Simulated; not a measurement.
# Run report: GaAs, single-point calculation

System: GaAs (2 atoms in the cell).
Method: DFT PBEsol, scalar-relativistic, plane waves, PAW, PAW set soft_1, no spin polarisation.

The structure derives from an entry of the Crystallography Open Database. Figures and captions count atoms from 1; the log counts them from 0 in places.

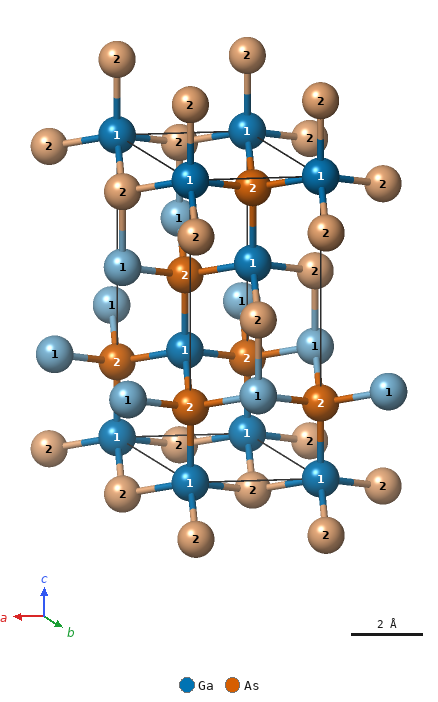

**Figure 1.** The input geometry (ball-and-stick view of the cell 3 times as large as that of the calculation, set on its symmetry axes, seen at an oblique angle; neighbours outside the cell are drawn fainter; atoms are numbered from 1 in the order of the input). Near neighbours in the crystal (not all of them lie inside the picture): Ga has 4 As at 2.29 to 2.37 Å; As has 4 Ga at 2.29 to 2.37 Å.

### The input
```yaml
crystal:
  lattice:
    - [0.0, 2.6340538256, 2.6340538256]
    - [2.6340538256, 0.0, 2.6340538256]
    - [2.7060512968, 2.7060512968, -0.0719974712]
  atoms:
    - { symbol: Ga, position: [0.0, 0.0, 0.0] }
    - { symbol: As, position: [0.75, 0.75, 0.75] }
basis:
  ecutwfc: 420
kpoints:
  mp_grid: { grid: [12, 12, 12] }
hamiltonian:
  xc: pbesol
  pseudopotentials: { kind: paw, paw: { folder: soft_1 } }
scf:
  occupations: { method: gaussian, width: 0.05 }
output:
  forces: true
  stress: true
  eigenvalues: true
  write_density: true
  write_potential: true
  elf: true
  volumetric_format: npy
```

Launch command:
```bash
dft run input.yaml --threads 1 --pin off --max-ram 2048MiB --backend cpu --events-out ev --progress --plain --runs-dir out
```

### What the program printed
```
Warning: [file] the record states the generating functional pbe (its physics header spells it `PBE`), which answers neither for hamiltonian.xc's functional nor for the pbesol family's — results may be inconsistent (PPs are generated against a specific XC)
Warning: [file] the record states the generating functional pbe (its physics header spells it `PBE`), which answers neither for hamiltonian.xc's functional nor for the pbesol family's — results may be inconsistent (PPs are generated against a specific XC)
Engine: dft, x86_64-unknown-linux-gnu
Pseudopotentials: kind: paw
Pseudopotential: Ga, paw, valence charge 13, recommended cutoff 420 eV (normal), [file]
Pseudopotential: As, paw, valence charge 15, recommended cutoff 420 eV (normal), [file]
Functional definition: PBEsol
  exchange = pbesol_x
  correlation = pbesol_c
Crystal: 2 atoms, lattice volume = 38.050 Å³
Basis set: ecut = 420 eV, 749 PW (Γ), exchange–correlation on 50×50×54 points (8 copies of the dense FFT grid, shifted against one another)
Bands: 18, of which v1, the nominal top of the filled ones, is band 14 counted from 1 (13 counted from 0)
Symmetry: 6 space group operations
Space group: R3m (ITA 160), of the structure as read, at distance tolerance 3.4e-5 Å
k-points: 189 of 1728 (time reversal used)
Non-local potential: Ga, projectors of the file, l = 0: 2, l = 1: 2, l = 2: 3, l = 3: 1
Non-local potential: As, projectors of the file, l = 0: 2, l = 1: 2, l = 2: 3, l = 3: 1
PAW form: soft (Blöchl's): semilocal exchange-correlation on the pseudo side does not see the compensation charge
PAW frozen core: Ga, regenerated for the run's functional, and the local potential with it (the file was generated under x = pbe(κ = 0.804, μ = 0.2195149727645171), c = pbe(β = 0.06672455060314922))
PAW frozen core: As, regenerated for the run's functional, and the local potential with it (the file was generated under x = pbe(κ = 0.804, μ = 0.2195149727645171), c = pbe(β = 0.06672455060314922))
PAW one-centre angular grid: Ga, 590 points (default); XC on 64 Gauss nodes
PAW one-centre angular grid: As, 590 points (default); XC on 64 Gauss nodes
Initial density: superposition of atomic densities (chi_scale 0.1, normalization cell, long waves kept (reshape's long-wave potential 0.00 eV rms))
Initial wavefunctions: pseudopotential atomic-orbital guess
Functional: x = pbesol(κ = 0.804, μ = 0.12345679012345678), c = pbesol(β = 0.046)
SCF iter   1: F=—  HF=-8556.609215 eV  |F-HF|=—  |Δ(HF+E_count)|=         —  Δρ=4.82e-2  dr2=5.39e-1  ethr=3.10e-3  ⟨swp⟩=5.8  Hψ=16816  notcnv=0
preconditioner: auto → none  [insulator: Δε(μ)=1.120 eV  Ē_g=16.534 eV  σ=0.050 eV  W_gap=1.00  n_scr=14 (ndim 8)  ℏωp=25.5 eV  f_vac=0.000  D(μ)=0.00/eV (n_scr^D=0)  ε∞_Penn≈3.4]
SCF iter   2: F=—  HF=-8556.504043 eV  |F-HF|=—  |Δ(HF+E_count)|=   1.05e-1  Δρ=2.13e-2  dr2=9.36e-2  ethr=1.92e-3  ⟨swp⟩=2.0  Hψ=5670  notcnv=0
SCF iter   3: F=—  HF=-8556.490476 eV  |F-HF|=—  |Δ(HF+E_count)|=   1.36e-2  Δρ=3.69e-3  dr2=2.05e-3  ethr=3.34e-4  ⟨swp⟩=3.1  Hψ=6826  notcnv=0
SCF iter   4: F=—  HF=-8556.488979 eV  |F-HF|=—  |Δ(HF+E_count)|=   1.50e-3  Δρ=7.23e-4  dr2=1.15e-4  ethr=7.32e-6  ⟨swp⟩=2.0  Hψ=6752  notcnv=0
SCF iter   5: F=—  HF=-8556.488989 eV  |F-HF|=—  |Δ(HF+E_count)|=   9.70e-6  Δρ=3.02e-4  dr2=1.84e-5  ethr=4.10e-7  ⟨swp⟩=2.0  Hψ=6048  notcnv=0
SCF iter   6: F=—  HF=-8556.488988 eV  |F-HF|=—  |Δ(HF+E_count)|=   1.19e-6  Δρ=6.70e-5  dr2=9.24e-7  ethr=6.56e-8  ⟨swp⟩=2.0  Hψ=6048  notcnv=0
SCF iter   7: F=-8556.488988 eV  HF=-8556.488988 eV  |F-HF|=1.26e-9  |Δ(HF+E_count)|=   1.26e-7  Δρ=1.50e-5  dr2=4.35e-8  ethr=3.57e-10  ⟨swp⟩=9.2  Hψ=26044  notcnv=0
SCF 1 converged in 7 iterations: F = -8556.488988 eV  dr2 = 4.35e-8
  Residual-converged pass: ⟨swp⟩=1.0  Hψ=4158  notcnv=0  max |occ|·‖R‖ = 7.0e-9 eV (tolerance 1.0e-8 eV)  dr2=4.35e-8  dr2_onsite=5.07e-8  max |Δocc| = 2.8e-42
  greatest PAW one-centre occupation: 0.999 electrons in one spin orbital (limit 2), on the As atom at site 1 (counted from 0), in its partial waves of l = 2
```

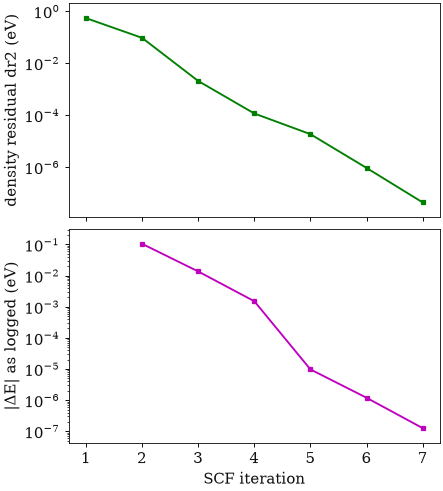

**Figure 2.** Convergence of the self-consistent field: density residual dr2 and size of the energy change against the SCF iteration. The residual falls at every step.

```
SCF converged after 7 iterations
Free energy (F): -8556.488988 eV
Harris-Foulkes:  -8556.488988 eV  (|F-HF|=1.26e-9)
Internal energy: -8556.488988 eV  (E = F + TS)
E sigma→0 (E₀):  -8556.488988 eV
Fermi energy:    10.795123 eV
--- Per-component energies (eV) ---
  E_band       = -265.238352
  E_kinetic    = 215.467756
  E_local      = -3406.135305  (includes V_loc(G=0)·N_el)
  E_nonlocal   = -483.605957
  E_hartree    = 2031.397555
  E_xc         = -135.849594
  E_vxc        = -133.729845  (∫ρ·V_xc dr)
  E_paw        = -3923.024952  (= ΣΔE_a)
  E_vpaw       = -520.022398  (= ΣTr[D̂ρ^β])
  E_aug_tail   = -0.000210  (compensation charges beyond the density's cutoff)
  E_ewald      = -2856.567691
  E_core_change = 1.829409  (= ΣΔE_core)
  E_smearing   = -0.000000  (= −TS)
  E_closure    = 0.000000  (closes the sum)
  Σ components = -8556.488988   (vs F -8556.488988, Δ=0.00e0)
--- Forces (eV/Å), atoms counted from 1 ---
  atom   1  Ga     0.36851327     0.36851327    -0.36851327
  atom   2  As    -0.36853921    -0.36853921     0.36853921
  max |Σ_I F_I| component: 2.59e-5 eV/Å
--- Stress (GPa, compression-positive) ---
       18.358708      -3.359572       3.359572
       -3.359572      18.358708       3.359572
        3.359572       3.359572      18.358708
  P = ⅓ Tr σ = 18.3587 GPa (183.587 kbar)
--- Band table (eV; the first three rows and the last of 189) ---
  k-point 0: bands = ["-25.1528", "-25.1528", "-25.1518", "-25.1345", "-25.1345", "-4.9072", "-4.9072", "-4.8977", "-4.7698", "-4.7698", "-3.8362", "10.1462", "10.3747", "10.3747", "11.9618", "13.7332", "14.2412", "14.2412"]
  k-point 1: bands = ["-25.1527", "-25.1527", "-25.1517", "-25.1345", "-25.1345", "-4.9140", "-4.9048", "-4.9048", "-4.7699", "-4.7699", "-3.7344", "8.9488", "10.2465", "10.2465", "12.8093", "13.9345", "14.4230", "14.4230"]
  k-point 2: bands = ["-25.1524", "-25.1524", "-25.1517", "-25.1345", "-25.1345", "-4.9509", "-4.8986", "-4.8986", "-4.7699", "-4.7699", "-3.4454", "7.2003", "9.9469", "9.9469", "12.8746", "14.8198", "14.8198", "15.2929"]
  k-point 188: bands = ["-25.1522", "-25.1514", "-25.1489", "-25.1342", "-25.1333", "-5.0855", "-4.8552", "-4.8278", "-4.7855", "-4.7674", "-0.6485", "2.9411", "5.6466", "7.1761", "13.9278", "14.3775", "17.5054", "18.5048"]
```

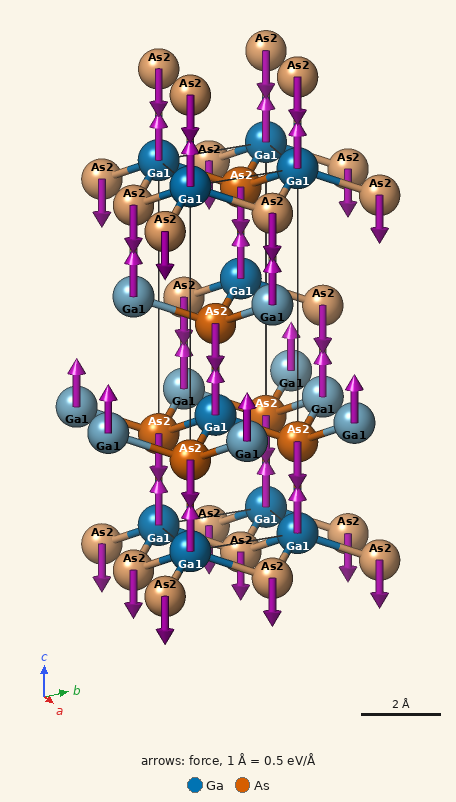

**Figure 3.** Forces on the atoms as pink arrows (ball-and-stick view of the cell 3 times as large as that of the calculation, set on its symmetry axes, seen slightly off an axis; neighbours outside the cell are drawn fainter; atoms are numbered from 1 in the order of the input). The largest act on As2 (0.64 eV/Å); Ga1 (0.64 eV/Å). The geometry is not a stationary point of this energy.

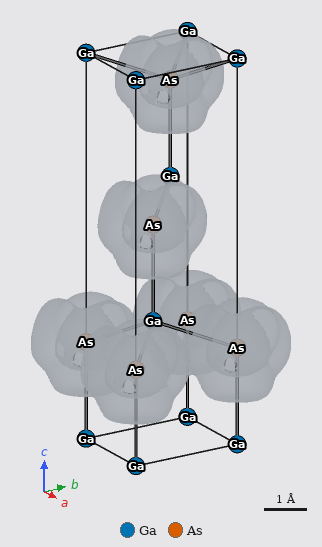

**Figure 4.** Isosurface of the electron localisation function at 0.6 (grey), seen slightly off an axis. Only the valence region is drawn (cores and ρ < 0.01 e/Å³ removed). Sticks mark near contacts. The outline is the cell set on symmetry axes. In a PAW calculation such maps are meaningful between the atoms, not at the nuclei.

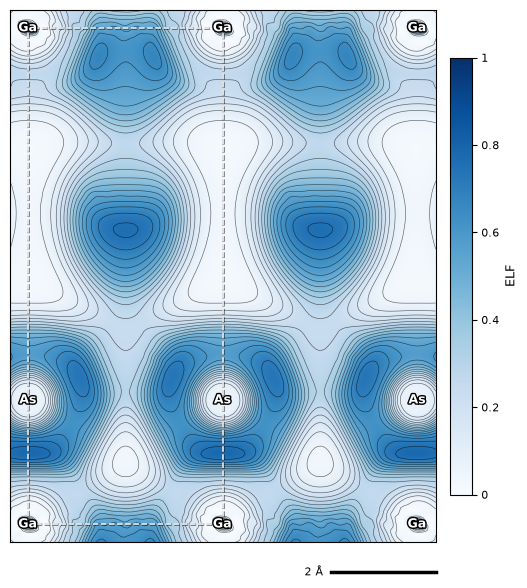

**Figure 5.** ELF on the (100) plane of the conventional cell. The section cuts through Ga and As sites. The strong features right at Ga lie inside the PAW spheres (semicore, d or f shells) and say nothing about bonding.

### Summary

```json
{"quantity": "outcome", "value": "converged"}
{"quantity": "space group (tolerance 0.01 Å)", "value": "R3m (160)"}
{"quantity": "electrons treated", "value": "28"}
{"quantity": "free energy", "value": "−8556.4890 eV"}
{"quantity": "Fermi energy", "value": "10.795 eV"}
{"quantity": "gap on the k-point mesh", "value": "0.84 eV"}
{"quantity": "pressure", "value": "18.36 GPa"}
{"quantity": "largest force (length of the vector)", "value": "0.638 eV/Å"}
{"quantity": "hardware", "value": "1 thread of AMD EPYC (Zen 3), 32 GiB of memory available, shared host"}
{"quantity": "wall time", "value": "12 s"}
{"quantity": "peak memory", "value": "0.46 GiB"}
```

Warnings of the run: the PAW datasets were made with another functional. The cell is under a pressure of 18.4 GPa at this level, so it is not at its equilibrium volume.
